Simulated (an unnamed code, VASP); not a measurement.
## Fe2O3 (Hematite) in two plane-wave programs

Aim: how closely do two programs agree when they are given the same cell, functional and k mesh?

Calculated with the unnamed code; plane waves, with VASP 6.6.1 beside it; relaxation of cell and atoms at PBEsol, DFT+U.

In doubt: warnings of the run leave room for a lower electronic state, so energies may not be the lowest and differences between runs may mislead.

## (1) Starting point

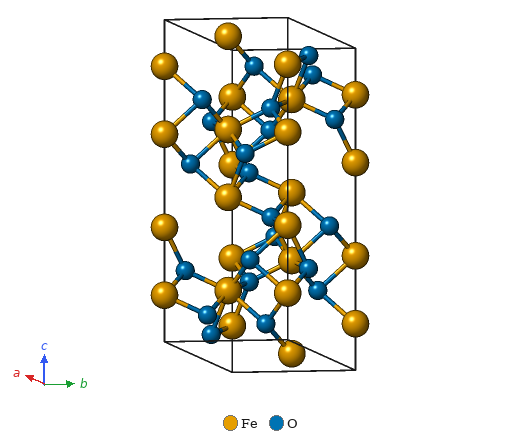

The cell as given, from a free direction (iron orange, oxygen blue). This picture shows the conventional cell, with its axes. Some periodic images of atoms are drawn too.

## (2) the unnamed code: relaxation of cell and atoms, PBEsol, DFT+U

The unnamed code runs on its default PAW (the set named soft_2) files.

The relaxed volume is the usual yardstick between codes: its relative difference is about their pressure difference at one cell divided by the bulk modulus.

The input, input.yaml:

```yaml
crystal:
  lattice:
    - [2.519, 1.4543453281, 4.5906666667]
    - [-2.519, 1.4543453281, 4.5906666667]
    - [0.0, -2.9086906562, 4.5906666667]
  atoms:
    - { symbol: Fe, position: [0.3553, 0.3553, 0.3553], spin: 3.0 }
    - { symbol: Fe, position: [0.1447, 0.1447, 0.1447], spin: 3.0 }
    - { symbol: Fe, position: [0.6447, 0.6447, 0.6447], spin: 3.0 }
    - { symbol: Fe, position: [0.8553, 0.8553, 0.8553], spin: 3.0 }
    - { symbol: O, position: [0.5559, 0.9441, 0.25] }
    - { symbol: O, position: [0.25, 0.5559, 0.9441] }
    - { symbol: O, position: [0.9441, 0.25, 0.5559] }
    - { symbol: O, position: [0.4441, 0.0559, 0.75] }
    - { symbol: O, position: [0.75, 0.4441, 0.0559] }
    - { symbol: O, position: [0.0559, 0.75, 0.4441] }
hamiltonian:
  xc: pbesol
  pseudopotentials: { kind: paw }
  hubbard: { sites: [{ species: Fe, l: d, u_eff: 4.0 }] }
magnetization:
  spin_polarized: true
kpoints:
  mp_grid: { grid: [7, 7, 7] }
scf:
  occupations: { method: gaussian, width: 0.05 }
relax:
  f_tol: 0.01
  max_steps: 60
  cell: { stress_tol: 0.05 }
output:
  forces: true
  stress: true
  write_density: true
  write_potential: true
  elf: true
  volumetric_format: npy
```

The run is started by

```sh
dft run input.yaml --threads 4 --pin off --max-ram 9216MiB --backend cpu --events-out ev --progress --plain --runs-dir out
```

Numbers of over 12 decimals in the logs are rounded to 6 here.

The program printed:

```text
Fe: projections on atomic orbitals take those of the free atom [Ne] 3s2 3p6 3d6 4s2, of charge +0.00 (hamiltonian.pseudopotentials.projection_atoms); the dataset's partial waves leave at most 1.1e-6 of an orbital's norm unspanned inside its sphere
O: projections on atomic orbitals take those of the free atom [He] 2s2 2p4, of charge +0.00 (hamiltonian.pseudopotentials.projection_atoms); the dataset's partial waves leave at most 1.9e-8 of an orbital's norm unspanned inside its sphere
Engine: dft, aarch64-unknown-linux-gnu
Pseudopotentials: kind: paw
Pseudopotential: Fe, paw, valence charge 16, recommended cutoff 420 eV (normal), Fe.paw
Pseudopotential: O, paw, valence charge 6, recommended cutoff 420 eV (normal), O.paw
Functional definition: PBEsol
  exchange = pbesol_x
  correlation = pbesol_c
Crystal: 10 atoms, lattice volume = 100.907 Å³
Basis set: ecut = 420 eV, 1947 PW (Γ), exchange–correlation on 80×80×80 points (8 copies of the dense FFT grid, shifted against one another)
Bands: 68, of which v1, the nominal top of the filled ones, is band 50 counted from 1 (49 counted from 0)
Symmetry: 12 space group operations
Space group: R-3c (ITA 167), of the structure as read, at distance tolerance 4.7e-5 Å
Magnetic group: BNS 167.103 (UNI 1333), of the structure as read, at distance tolerance 4.7e-5 Å
k-points: 44 of 343
Non-local potential: Fe, projectors of the file, l = 0: 3, l = 1: 2, l = 2: 3, l = 3: 1
Non-local potential: O, projectors of the file, l = 0: 2, l = 1: 2, l = 2: 1
PAW form: soft (Blöchl's): semilocal exchange-correlation on the pseudo side does not see the compensation charge
PAW frozen core: Fe, regenerated for the run's functional, and the local potential with it (the file was generated under x = pbe(κ = 0.804, μ = 0.219515), c = pbe(β = 0.066725))
PAW frozen core: O, regenerated for the run's functional, and the local potential with it (the file was generated under x = pbe(κ = 0.804, μ = 0.219515), c = pbe(β = 0.066725))
PAW one-centre angular grid: Fe, 590 points (default); XC on 64 Gauss nodes
PAW one-centre angular grid: O, 110 points (default); XC on 64 Gauss nodes
Initial density: superposition of atomic densities (chi_scale 0.1, normalization cell, long waves kept (reshape's long-wave potential 0.00 eV rms))
Starting moments: Σ|m| = 12 μB on 4 of 10 sites
Initial wavefunctions: pseudopotential atomic-orbital guess
Functional: x = pbesol(κ = 0.804, μ = 0.123457), c = pbesol(β = 0.046)
SCF iter   1: F=—  HF=-21150.917842 eV  |F-HF|=—  |Δ(HF+E_count)|=         —  Δρ=1.51e-1 (↑1.27e-1 ↓1.51e-1)  dr2=7.23e1  dr2_m=3.09e-1  M=10.002 μB ∫|m|=10.111 μB  β_m=0.30  ethr=3.10e-3  ⟨swp⟩=5.6  Hψ=19703  notcnv=0  defer=7
preconditioner: auto → Kerker (q_TF=auto, 2.724 Å⁻¹)  [metal: Δε(μ)=0.001 eV  Ē_g=11.595 eV  σ=0.050 eV  W_gap=0.02  n_scr=32 (ndim 8)  ℏωp=30.5 eV  f_vac=0.000  D(μ)=14.03/eV (n_scr^D=210)]
spin=Collinear: Kerker preconditioning applied to the charge; magnetization (m = ρ↑ − ρ↓) channel mixes plain (no charge-response kernel on spin).
SCF iter   2: F=—  HF=-21147.110532 eV  |F-HF|=—  |Δ(HF+E_count)|=    3.81e0  Δρ=1.93e-1 (↑1.19e-1 ↓1.93e-1)  dr2=1.68e1  dr2_m=1.90e1  M=19.434 μB ∫|m|=19.434 μB  β_m=1.00  ethr=3.10e-3  ⟨swp⟩=3.0  Hψ=13098  notcnv=0  defer=682
SCF iter   3: F=—  HF=-21145.613625 eV  |F-HF|=—  |Δ(HF+E_count)|=    1.50e0  Δρ=5.23e-2 (↑4.67e-2 ↓5.23e-2)  dr2=7.91e0  dr2_m=1.83e-1  M=20.000 μB ∫|m|=20.000 μB  β_m=1.00  ethr=3.10e-3  ⟨swp⟩=2.6  Hψ=13173  notcnv=0  defer=458
SCF iter   4: F=—  HF=-21147.508842 eV  |F-HF|=—  |Δ(HF+E_count)|=    1.90e0  Δρ=7.22e-2 (↑2.69e-2 ↓7.22e-2)  dr2=5.03e0  dr2_m=1.24e0  M=18.069 μB ∫|m|=18.069 μB  β_m=0.30  ethr=3.10e-3  ⟨swp⟩=3.0  Hψ=12325  notcnv=0  defer=462
SCF iter   5: F=—  HF=-21148.094340 eV  |F-HF|=—  |Δ(HF+E_count)|=   5.85e-1  Δρ=1.89e-2 (↑1.29e-2 ↓1.89e-2)  dr2=5.52e-1  dr2_m=1.13e-1  M=19.999 μB ∫|m|=19.999 μB  β_m=1.00  ethr=3.10e-3  ⟨swp⟩=3.0  Hψ=10145  notcnv=0  defer=461
SCF iter   6: F=—  HF=-21148.781296 eV  |F-HF|=—  |Δ(HF+E_count)|=   6.87e-1  Δρ=1.16e-2 (↑9.75e-3 ↓1.16e-2)  dr2=4.33e-1  dr2_m=2.34e-3  M=20.000 μB ∫|m|=20.000 μB  β_m=1.00  ethr=5.52e-4  ⟨swp⟩=2.0  Hψ=7103  notcnv=0  defer=459
SCF iter   7: F=—  HF=-21149.180982 eV  |F-HF|=—  |Δ(HF+E_count)|=   4.00e-1  Δρ=6.33e-3 (↑6.33e-3 ↓4.75e-3)  dr2=1.22e-1  dr2_m=2.28e-3  M=20.000 μB ∫|m|=20.000 μB  β_m=0.30  ethr=4.33e-4  ⟨swp⟩=2.0  Hψ=7855  notcnv=0  defer=459
Mixer restart at iter 7: flushing history
spin-set hold released at iteration 7 (site moments contracting): the magnetisation degrees of freedom join the quasi-Newton model from the next iteration; the mixer history was flushed
SCF iter   8: F=—  HF=-21149.411995 eV  |F-HF|=—  |Δ(HF+E_count)|=         —  Δρ=3.52e-3 (↑3.52e-3 ↓2.06e-3)  dr2=2.11e-2  dr2_m=3.46e-3  M=20.000 μB ∫|m|=20.000 μB  β_m=0.30  ethr=1.22e-4  ⟨swp⟩=2.2  Hψ=9471  notcnv=0  defer=455
Mixer restart at iter 8: flushing history
SCF iter   9: F=—  HF=-21149.536845 eV  |F-HF|=—  |Δ(HF+E_count)|=   1.25e-1  Δρ=2.59e-3 (↑2.59e-3 ↓1.95e-3)  dr2=8.84e-3  dr2_m=2.63e-3  M=20.000 μB ∫|m|=20.000 μB  β_m=0.65  ethr=2.11e-5  ⟨swp⟩=2.5  Hψ=11320  notcnv=0  defer=455
[...]
SCF iter  12: F=—  HF=-21149.734442 eV  |F-HF|=—  |Δ(HF+E_count)|=   1.77e-2  Δρ=6.66e-4 (↑3.70e-4 ↓6.66e-4)  dr2=1.01e-4  dr2_m=2.37e-4  M=20.000 μB ∫|m|=20.000 μB  β_m=0.65  ethr=2.94e-7  ⟨swp⟩=2.0  Hψ=9940  notcnv=0  defer=458
SCF iter  13: F=—  HF=-21149.753717 eV  |F-HF|=—  |Δ(HF+E_count)|=   1.93e-2  Δρ=8.22e-4 (↑6.75e-4 ↓8.22e-4)  dr2=1.30e-3  dr2_m=4.39e-5  M=20.000 μB ∫|m|=20.000 μB  β_m=0.55  ethr=1.01e-7  ⟨swp⟩=3.0  Hψ=14183  notcnv=0  defer=458
SCF iter  14: F=—  HF=-21149.753407 eV  |F-HF|=—  |Δ(HF+E_count)|=   3.10e-4  Δρ=2.28e-4 (↑1.21e-4 ↓2.28e-4)  dr2=4.80e-5  dr2_m=2.21e-5  M=20.000 μB ∫|m|=20.000 μB  β_m=0.68  ethr=1.01e-7  ⟨swp⟩=2.1  Hψ=10613  notcnv=0  defer=458
SCF iter  15: F=—  HF=-21149.753418 eV  |F-HF|=—  |Δ(HF+E_count)|=   1.16e-5  Δρ=5.87e-5 (↑5.22e-5 ↓5.87e-5)  dr2=4.39e-6  dr2_m=7.18e-7  M=20.000 μB ∫|m|=20.000 μB  β_m=0.84  ethr=4.80e-8  ⟨swp⟩=2.0  Hψ=8525  notcnv=0  defer=458
SCF iter  16: F=—  HF=-21149.753421 eV  |F-HF|=—  |Δ(HF+E_count)|=   2.84e-6  Δρ=4.73e-5 (↑1.18e-5 ↓4.73e-5)  dr2=2.14e-6  dr2_m=4.31e-7  M=20.000 μB ∫|m|=20.000 μB  β_m=0.92  ethr=4.39e-9  ⟨swp⟩=2.5  Hψ=9462  notcnv=0  defer=458
SCF iter  17: F=—  HF=-21149.753421 eV  |F-HF|=—  |Δ(HF+E_count)|=   2.00e-7  Δρ=8.22e-6 (↑8.22e-6 ↓5.89e-6)  dr2=1.08e-7  dr2_m=6.34e-9  M=20.000 μB ∫|m|=20.000 μB  β_m=0.84  ethr=2.14e-9  ⟨swp⟩=2.1  Hψ=8011  notcnv=0  defer=458
SCF iter  18: F=-21149.753421 eV  HF=-21149.753421 eV  |F-HF|=3.49e-9  |Δ(HF+E_count)|=   2.13e-8  Δρ=3.18e-6 (↑2.13e-6 ↓3.18e-6)  dr2=2.41e-8  dr2_m=8.47e-10  M=20.000 μB ∫|m|=20.000 μB  ethr=1.00e-10  ⟨swp⟩=2.5  Hψ=11577  notcnv=0
SCF 1 converged in 18 iterations: F = -21149.753421 eV  dr2 = 2.41e-8
a single-point calculation of the run's input, under the relaxation's own `scf.mixing.negative_modes` where the relaxation goes by `scf.lower_state_search: light` itself or types `scf.max_iter`, was made at the relaxed geometry, from the atoms, in 18 SCF iterations in all. It converged +0.0 meV from the relaxation's final energy, with moments (3.93, 3.93, 3.93, 3.93, 0.40, 0.40, 0.40, 0.40, 0.40, 0.40 Bohr magnetons, atom by atom), which does not count as lower, and the relaxation's result stands. No further magnetic order was relaxed to its end, and one can end lower (see `relax.adjacent_minimum`). Of at least 1 other set(s) of starting moments it isn't known whether they lead lower.
SCF converged after 6 iterations
Magnetization: 20.0000 μB (60.0000 up, 40.0000 down)
Absolute magnetization: 20.0000 μB (∫|ρ↑−ρ↓|, with the PAW one-centre terms)
Spin contamination: 0.0124 ħ² per cell (⟨S²⟩ above its minimum at these occupations)
Per-site moments (μB) at R_I (Å): [(3.930965, 0.816006), (3.930965, 0.816006), (3.930965, 0.816006), (3.930965, 0.816006), (0.397805, 0.816006), (0.397805, 0.816006), (0.397805, 0.816006), (0.397805, 0.816006), (0.397805, 0.816006), (0.397805, 0.816006)]
Free energy (F): -21149.753421 eV
Harris-Foulkes:  -21149.753421 eV  (|F-HF|=1.46e-11)
Internal energy: -21149.753421 eV  (E = F + TS)
E sigma→0 (E₀):  -21149.753421 eV
Fermi energy:    11.103939 eV
--- Per-component energies (eV) ---
  E_band       = -1426.083656
  E_kinetic    = 2378.735331
  E_local      = -12235.824053  (includes V_loc(G=0)·N_el)
  E_nonlocal   = 1197.427444
  E_hartree    = 4903.066074
  E_xc         = -888.922269
  E_vxc        = -1144.659477  (∫ρ·V_xc dr)
  E_hubbard    = 5.140725  (on-site DFT+U / exact-exchange correction)
  E_vhub       = -35.974228  (the Hubbard potential's part of the band-sum identity)
  E_paw        = -6252.271209  (= ΣΔE_a)
  E_vpaw       = -1391.938643  (= ΣTr[D̂ρ^β])
  E_aug_tail   = 0.017536  (compensation charges beyond the density's cutoff)
  E_ewald      = -10258.051534
  E_core_change = 0.928534  (= ΣΔE_core)
  E_smearing   = -0.000000  (= −TS)
  E_closure    = -0.000000  (closes the sum)
  Σ components = -21149.753421   (vs F -21149.753421, Δ=0.00e0)
--- Forces (eV/Å), atoms counted from 1 ---
  atom   1  Fe    -0.00000000     0.00000000     0.00023646
  atom   2  Fe     0.00000000    -0.00000000    -0.00023646
  atom   3  Fe     0.00000000    -0.00000000    -0.00023646
  atom   4  Fe    -0.00000000     0.00000000     0.00023646
  atom   5  O     -0.00000800     0.00000000    -0.00000000
  atom   6  O      0.00000400    -0.00000693    -0.00000000
  atom   7  O      0.00000400     0.00000693     0.00000000
  atom   8  O      0.00000800    -0.00000000     0.00000000
  atom   9  O     -0.00000400     0.00000693     0.00000000
  atom  10  O     -0.00000400    -0.00000693    -0.00000000
  max |Σ_I F_I| component: 5.42e-18 eV/Å
--- Stress (GPa, compression-positive) ---
        0.013431       0.000000      -0.000000
        0.000000       0.013431      -0.000000
       -0.000000      -0.000000      -0.002558
  P = ⅓ Tr σ = 0.0081 GPa (0.081 kbar)
--- Band table (eV; the first three rows and the last of 88) ---
  k-point 0 ↑: bands = [... 46 lower, 6.5666, 7.1867, 7.2667, 7.8471, 7.8471, 9.3002, 9.3002, 9.3864, ... 14 higher]
  k-point 1 ↑: bands = [... 46 lower, 6.5742, 7.3337, 7.4622, 7.9382, 8.0022, 8.9425, 9.1762, 9.2130, ... 14 higher]
  k-point 2 ↑: bands = [... 46 lower, 6.9732, 7.7351, 7.7466, 7.9276, 8.1629, 8.6591, 8.8679, 9.0541, ... 14 higher]
  k-point 43 ↓: bands = [... 46 lower, 12.3803, 12.4451, 12.5002, 12.5602, 12.6194, 12.6672, 13.0018, 13.1058, ... 14 higher]
--- Relaxed structure (6 steps of the walk, 6 accepted, 2 SCFs on fresh bases) ---
  F+E_penalty+E_count = -21149.75342133 eV   max|allowed force component| = 2.365e-4 eV/Å   (the final SCF, on the basis selected at the relaxed cell)
  cell:  # Å, volume = 103.8216 Å³
    - [2.556661, 1.476089, 4.585118]
    - [-2.556661, 1.476089, 4.585118]
    - [0, -2.952178, 4.585118]
  atoms:
    - { symbol: Fe, position: [0.354936, 0.354936, 0.354936] }
    - { symbol: Fe, position: [0.145064, 0.145064, 0.145064] }
    - { symbol: Fe, position: [0.645064, 0.645064, 0.645064] }
    - { symbol: Fe, position: [0.854936, 0.854936, 0.854936] }
    - { symbol: O, position: [0.553127, 0.946873, 0.25] }
    - { symbol: O, position: [0.250000, 0.553127, 0.946873] }
    - { symbol: O, position: [0.946873, 0.250000, 0.553127] }
    - { symbol: O, position: [0.446873, 0.053127, 0.75] }
    - { symbol: O, position: [0.75, 0.446873, 0.053127] }
    - { symbol: O, position: [0.053127, 0.750000, 0.446873] }
```

It took 2.2 min on 4 threads of Arm Neoverse V2, shared host; peak memory 0.93 GiB; 7.9 min of CPU time.

(Part 1 of 2 ends here.)

[Lines on the potential files, build, host, timing and source positions are cut from VASP's logs without a mark.]

[Logs are printed without paths, hosts, clocks, repeated set-up lines and the standing remarks that a program may print on its own settings, such as how far it seeks lower states.]

[Hosts, paths, dates, database ids (printed as entryN), source tags and the programs' standing remarks are cut or masked in the printed files.]
